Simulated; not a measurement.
**CoGe+ (singlet): PBE, r2SCAN, PBE0, B3LYP, wB97M-V, B2PLYP, RPA-PBE over vertical gaps between states, def2-SVP**

How well do these functionals follow the top wave-function level for CoGe+ (singlet) over vertical gaps between states?

Program: an electronic-structure code, Gaussian basis. Level of theory: def2-SVP, all electrons in the functionals, frozen cores in the correlation of double hybrids and RPA. These are calculated values, not measurements.

The runs, in order: PBE, r2SCAN, PBE0, B3LYP, wB97M-V, B2PLYP, RPA-PBE, at charge 1, singlet; charge 1, triplet.

3 further runs of the same task are left out: 3 set aside as unsound or not needed.

## (1) The system

The geometry is a PBE0/def2-TZVP stationary point (not a proven minimum). No spin-orbit coupling is included. The filled d shell of Ge may be among the frozen orbitals whatever the setting's name suggests; the logs give the count.

2 atoms, charge 1, spin multiplicity 1.

Atoms are counted from 1 here; the program's logs count them from 0.

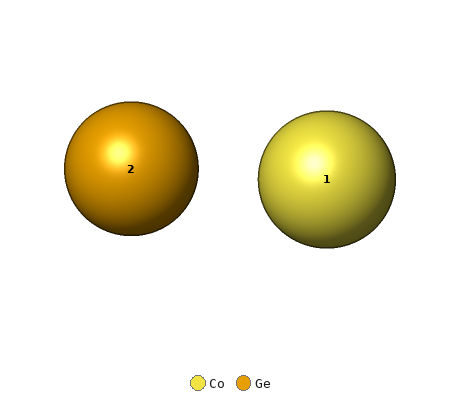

The geometry (cobalt yellow, germanium amber); atoms are numbered from 1 in the order of the file.

No dispersion term is added; wB97M-V holds VV10 nonlocal correlation. B3LYP takes the VWN-RPA correlation.

The geometry shown and the zero of energy belong to the point charge 1, singlet. The yardstick, UCCSD(T), and other wave-function levels (R restricted, U unrestricted, valence and pair active spaces) come from earlier runs.

## (2) PBE, charge 1, singlet

Contents of in.yaml:

```yaml
crystal:
  periodic: [false, false, false]
  atoms:
    - {symbol: Co, position_ang: [0.000000, 0.000000, 0.000000]}
    - {symbol: Ge, position_ang: [0.000000, 0.000000, 2.101400]}
basis:
  gaussian: {orbitals: def2-SVP}
total_charge: 1
magnetization: {spin_polarized: true, initial_magnetization: 0}
hamiltonian: {xc: {name: PBE}}
output: {orbitals: {seedname: orbitals}}
```

Run with:

```sh
$ dft run in.yaml --threads 1 --pin off --events-out ev --progress --plain --max-ram 2560MiB --backend cpu
```

Standard output:

```text
Functional definition: PBE
  name "PBE"
  cite "Perdew, Burke & Ernzerhof, Phys. Rev. Lett. 77, 3865 (1996) doi:10.1103/PhysRevLett.77.3865"
  parent pbe
  parameter kappa = 0.804
  parameter beta = 0.06672455060314922
  exchange = pbe_x(kappa = kappa, mu = beta*pi^2/3)
  correlation = pbe_c(beta = beta)
737 factors; their error is unknown
mean field evaluation 1: about -94006.1974 eV, gradient 1.6e2 eV
mean field evaluation 2: about -92979.7971 eV, gradient 5.5e2 eV
mean field evaluation 4: about -93985.8911 eV, gradient 1.6e2 eV
mean field evaluation 8: about -94108.1993 eV, gradient 4.5e-1 eV
mean field evaluation 16: about -94108.2746 eV, gradient 2.5e0 eV
mean field evaluation 32: about -94109.3011 eV, gradient 1.2e-5 eV
mean field evaluation 64: about -94101.1926 eV, gradient 9.7e0 eV
mean field evaluation 96: about -93406.8079 eV, gradient 2.7e2 eV
mean field evaluation 128: about -94108.2942 eV, gradient 5.0e-2 eV
mean field evaluation 160: about -94108.2426 eV, gradient 4.5e-1 eV
mean field evaluation 192: about -94104.5096 eV, gradient 2.7e1 eV
mean field evaluation 224: about -94100.9610 eV, gradient 1.2e1 eV
mean field evaluation 256: about -94109.2013 eV, gradient 3.0e0 eV
mean field -94109.30112353 eV, -3458.4530267145 hartree, gradient 1.2e-5 eV, S^2 1.250030; 15 other end points of the search recorded, 0 dependent functions left out
reference -94109.30116307 eV, -3458.4530281674 hartree; 29, 29 occupied and 34, 34 virtual orbitals, 737 factors
Total energy: -94109.30116307 eV, -3458.4530281674 hartree
```

It took 18 s on 1 thread of AMD EPYC 7R13, shared host.

From the report: ⟨S²⟩ of the determinant 1.250 (pure singlet: 0.00). The determinant is far from a pure spin state, so its energy mixes those of several spin states (harmless only where they are near-degenerate, as at dissociation).

## (3) PBE, charge 1, triplet

Changes to in.yaml since step 2:

```diff
@@ -8,3 +8,3 @@
 total_charge: 1
-magnetization: {spin_polarized: true, initial_magnetization: 0}
+magnetization: {spin_polarized: true, initial_magnetization: 2}
 hamiltonian: {xc: {name: PBE}}
```

Launched as before.

Standard output, cut to the lines that bear on the results:

```text
Functional definition: PBE
  name "PBE"
  cite "Perdew, Burke & Ernzerhof, Phys. Rev. Lett. 77, 3865 (1996) doi:10.1103/PhysRevLett.77.3865"
  parent pbe
[...]
737 factors; their error is unknown
[...]
mean field -94109.66163016 eV, -3458.4662750886 hartree, gradient 1.5e-5 eV, S^2 2.139920; 12 other end points of the search recorded, 0 dependent functions left out
reference -94109.66166765 eV, -3458.4662764663 hartree; 30, 28 occupied and 33, 35 virtual orbitals, 737 factors
Total energy: -94109.66166765 eV, -3458.4662764663 hartree
```

It took 14 s on 1 thread of AMD EPYC 7R13, shared host.

From the report: ⟨S²⟩ of the determinant 2.140 (pure triplet: 2.00).

From charge 1, singlet: -0.361 eV.

## (4) r2SCAN, charge 1, singlet

Contents of in.yaml:

```yaml
crystal:
  periodic: [false, false, false]
  atoms:
    - {symbol: Co, position_ang: [0.000000, 0.000000, 0.000000]}
    - {symbol: Ge, position_ang: [0.000000, 0.000000, 2.101400]}
basis:
  gaussian: {orbitals: def2-SVP}
total_charge: 1
magnetization: {spin_polarized: true, initial_magnetization: 0}
hamiltonian: {xc: {name: r2SCAN}}
```

The command is unchanged.

Standard output, cut to the lines that bear on the results:

```text
Functional definition: r2SCAN
  name "r2SCAN"
  cite "Furness, Kaplan, Ning, Perdew & Sun, J. Phys. Chem. Lett. 11, 8208 (2020) doi:10.1021/acs.jpclett.0c02405"
  cite "Furness, Kaplan, Ning, Perdew & Sun, J. Phys. Chem. Lett. 11, 9248 (2020) doi:10.1021/acs.jpclett.0c03077"
  parent r2scan
[...]
737 factors; their error is unknown
[...]
mean field -94123.38054458 eV, -3458.9704358945 hartree, gradient 2.2e-6 eV, S^2 1.655145; 16 other end points of the search recorded, 0 dependent functions left out
reference -94123.38056213 eV, -3458.9704365397 hartree; 29, 29 occupied and 34, 34 virtual orbitals, 737 factors
Total energy: -94123.38056213 eV, -3458.9704365397 hartree
```

Run time: 47 s. Hardware: 1 thread of AMD EPYC 7R13, shared host.

From the report: ⟨S²⟩ of the determinant 1.655 (pure singlet: 0.00). The determinant is far from a pure spin state, so its energy mixes those of several spin states (harmless only where they are near-degenerate, as at dissociation).

## (5) r2SCAN, charge 1, triplet

Changes to in.yaml since step 4:

```diff
@@ -8,3 +8,3 @@
 total_charge: 1
-magnetization: {spin_polarized: true, initial_magnetization: 0}
+magnetization: {spin_polarized: true, initial_magnetization: 2}
 hamiltonian: {xc: {name: r2SCAN}}
```

The command is unchanged.

Standard output, cut to the lines that bear on the results:

```text
Functional definition: r2SCAN
  name "r2SCAN"
  cite "Furness, Kaplan, Ning, Perdew & Sun, J. Phys. Chem. Lett. 11, 8208 (2020) doi:10.1021/acs.jpclett.0c02405"
  cite "Furness, Kaplan, Ning, Perdew & Sun, J. Phys. Chem. Lett. 11, 9248 (2020) doi:10.1021/acs.jpclett.0c03077"
  parent r2scan
[...]
737 factors; their error is unknown
[...]
mean field -94123.71003318 eV, -3458.9825443774 hartree, gradient 4.6e-6 eV, S^2 2.194692; 12 other end points of the search recorded, 0 dependent functions left out
reference -94123.71004632 eV, -3458.9825448603 hartree; 30, 28 occupied and 33, 35 virtual orbitals, 737 factors
Total energy: -94123.71004632 eV, -3458.9825448603 hartree
```

It took 42 s on 1 thread of AMD EPYC 7R13, shared host.

From the report: ⟨S²⟩ of the determinant 2.195 (pure triplet: 2.00).

From charge 1, singlet: -0.329 eV.

## (6) PBE0, charge 1, singlet

Changes to in.yaml since step 5:

```diff
@@ -8,3 +8,4 @@
 total_charge: 1
-magnetization: {spin_polarized: true, initial_magnetization: 2}
-hamiltonian: {xc: {name: r2SCAN}}
+magnetization: {spin_polarized: true, initial_magnetization: 0}
+hamiltonian: {xc: {name: PBE0}}
+output: {orbitals: {seedname: orbitals}}
```

Launched as before.

Standard output, cut to the lines that bear on the results:

```text
Functional definition: PBE0
  name "PBE0"
  cite "Adamo & Barone, J. Chem. Phys. 110, 6158 (1999) doi:10.1063/1.478522"
  cite "Perdew, Burke & Ernzerhof, Phys. Rev. Lett. 77, 3865 (1996) doi:10.1103/PhysRevLett.77.3865"
  parent pbe
[...]
648 factors; integrals over basis functions are off by at most 6.2e-4 eV
[...]
mean field -94110.23190337 eV, -3458.4872322426 hartree, gradient 8.8e-6 eV, S^2 1.848768; 12 other end points of the search recorded, 0 dependent functions left out
reference -94110.23193308 eV, -3458.4872333344 hartree; 29, 29 occupied and 34, 34 virtual orbitals, 648 factors
Total energy: -94110.23193308 eV, -3458.4872333344 hartree
```

It took 24 s on 1 thread of AMD EPYC 7R13, shared host.

From the report: ⟨S²⟩ of the determinant 1.849 (pure singlet: 0.00). The determinant is far from a pure spin state, so its energy mixes those of several spin states (harmless only where they are near-degenerate, as at dissociation).

Orbitals, density, ELF and potential are computed afterwards from the orbital file.

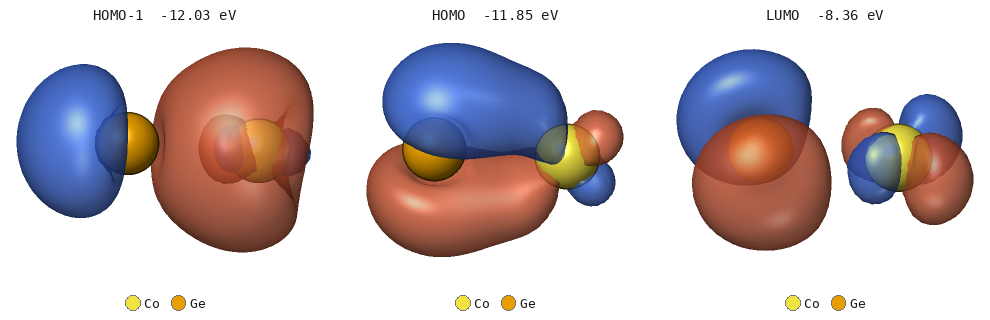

PBE0/def2-SVP orbitals (alpha spin) near the gap, drawn at the value that encloses 70 % of each; the two colours are the two signs.

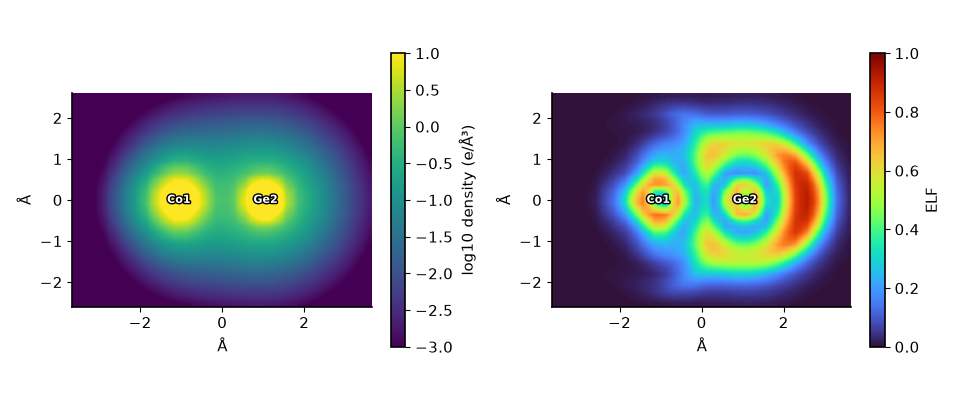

Density (left) and ELF (right) in a plane through or near 2 of the atoms.

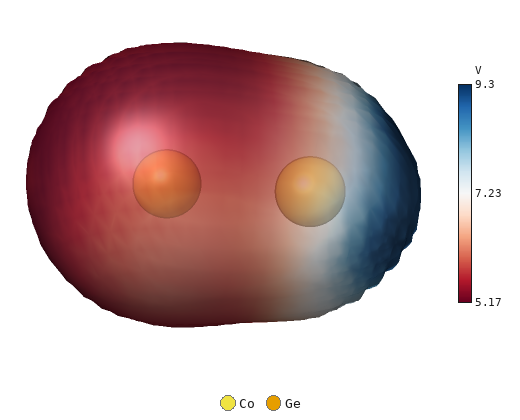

Electrostatic potential on the surface of density 0.002 e/bohr³; red is low, blue high. It runs from 5.17 V near Ge2 to 9.30 V near Co1.

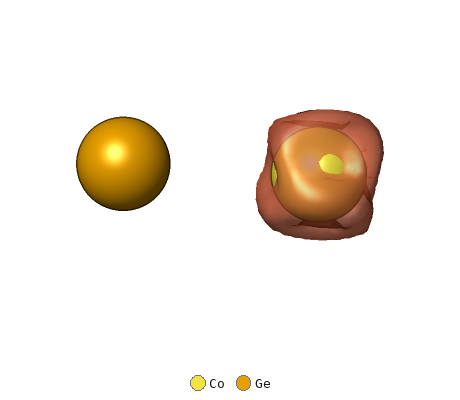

Spin density at ±0.3 e/Å³ (alpha excess blue, beta excess red).

## (7) PBE0, charge 1, triplet

Changes to in.yaml since step 6:

```diff
@@ -8,3 +8,3 @@
 total_charge: 1
-magnetization: {spin_polarized: true, initial_magnetization: 0}
+magnetization: {spin_polarized: true, initial_magnetization: 2}
 hamiltonian: {xc: {name: PBE0}}
```

Same command.

Standard output, cut to the lines that bear on the results:

```text
Functional definition: PBE0
  name "PBE0"
  cite "Adamo & Barone, J. Chem. Phys. 110, 6158 (1999) doi:10.1063/1.478522"
  cite "Perdew, Burke & Ernzerhof, Phys. Rev. Lett. 77, 3865 (1996) doi:10.1103/PhysRevLett.77.3865"
  parent pbe
[...]
648 factors; integrals over basis functions are off by at most 6.2e-4 eV
[...]
mean field -94110.55458498 eV, -3458.4990905729 hartree, gradient 3.6e-6 eV, S^2 2.150871; 2 other end points of the search recorded, 0 dependent functions left out
reference -94110.55461245 eV, -3458.4990915825 hartree; 30, 28 occupied and 33, 35 virtual orbitals, 648 factors
Total energy: -94110.55461245 eV, -3458.4990915825 hartree
```

It took 7 s on 1 thread of AMD EPYC 7R13, shared host.

From the report: ⟨S²⟩ of the determinant 2.151 (pure triplet: 2.00).

From charge 1, singlet: -0.323 eV.

## (8) B3LYP, charge 1, singlet

Contents of in.yaml:

```yaml
crystal:
  periodic: [false, false, false]
  atoms:
    - {symbol: Co, position_ang: [0.000000, 0.000000, 0.000000]}
    - {symbol: Ge, position_ang: [0.000000, 0.000000, 2.101400]}
basis:
  gaussian: {orbitals: def2-SVP}
total_charge: 1
magnetization: {spin_polarized: true, initial_magnetization: 0}
hamiltonian: {xc: {name: B3LYP}}
```

Same command.

Standard output, cut to the lines that bear on the results:

```text
Functional definition: B3LYP
  name "B3LYP"
  cite "Stephens, Devlin, Chabalowski & Frisch, J. Phys. Chem. 98, 11623 (1994) doi:10.1021/j100096a001"
  cite "Becke, Phys. Rev. A 38, 3098 (1988) doi:10.1103/PhysRevA.38.3098"
  cite "Lee, Yang & Parr, Phys. Rev. B 37, 785 (1988) doi:10.1103/PhysRevB.37.785"
  cite "Vosko, Wilk & Nusair, Can. J. Phys. 58, 1200 (1980) doi:10.1139/p80-159"
[...]
648 factors; integrals over basis functions are off by at most 6.2e-4 eV
[...]
mean field -94126.00791682 eV, -3459.0669900433 hartree, gradient 3.2e-6 eV, S^2 1.671325; 15 other end points of the search recorded, 0 dependent functions left out
reference -94126.00810750 eV, -3459.0669970508 hartree; 29, 29 occupied and 34, 34 virtual orbitals, 648 factors
Total energy: -94126.00810750 eV, -3459.0669970508 hartree
```

It took 35 s on 1 thread of AMD EPYC 7R13, shared host.

From the report: ⟨S²⟩ of the determinant 1.671 (pure singlet: 0.00). The determinant is far from a pure spin state, so its energy mixes those of several spin states (harmless only where they are near-degenerate, as at dissociation).

## (9) B3LYP, charge 1, triplet

Changes to in.yaml since step 8:

```diff
@@ -8,3 +8,3 @@
 total_charge: 1
-magnetization: {spin_polarized: true, initial_magnetization: 0}
+magnetization: {spin_polarized: true, initial_magnetization: 2}
 hamiltonian: {xc: {name: B3LYP}}
```

The command is unchanged.

Standard output, cut to the lines that bear on the results:

```text
Functional definition: B3LYP
  name "B3LYP"
  cite "Stephens, Devlin, Chabalowski & Frisch, J. Phys. Chem. 98, 11623 (1994) doi:10.1021/j100096a001"
  cite "Becke, Phys. Rev. A 38, 3098 (1988) doi:10.1103/PhysRevA.38.3098"
  cite "Lee, Yang & Parr, Phys. Rev. B 37, 785 (1988) doi:10.1103/PhysRevB.37.785"
  cite "Vosko, Wilk & Nusair, Can. J. Phys. 58, 1200 (1980) doi:10.1139/p80-159"
[...]
648 factors; integrals over basis functions are off by at most 6.2e-4 eV
[...]
mean field -94126.41904408 eV, -3459.0820986918 hartree, gradient 3.9e-6 eV, S^2 2.131784; 2 other end points of the search recorded, 0 dependent functions left out
reference -94126.41923552 eV, -3459.0821057268 hartree; 30, 28 occupied and 33, 35 virtual orbitals, 648 factors
Total energy: -94126.41923552 eV, -3459.0821057268 hartree
```

Wall time 5.5 s (1 thread of AMD EPYC 7R13, shared host).

From the report: ⟨S²⟩ of the determinant 2.132 (pure triplet: 2.00).

From charge 1, singlet: -0.411 eV.

(Part 1 of 2 ends here.)
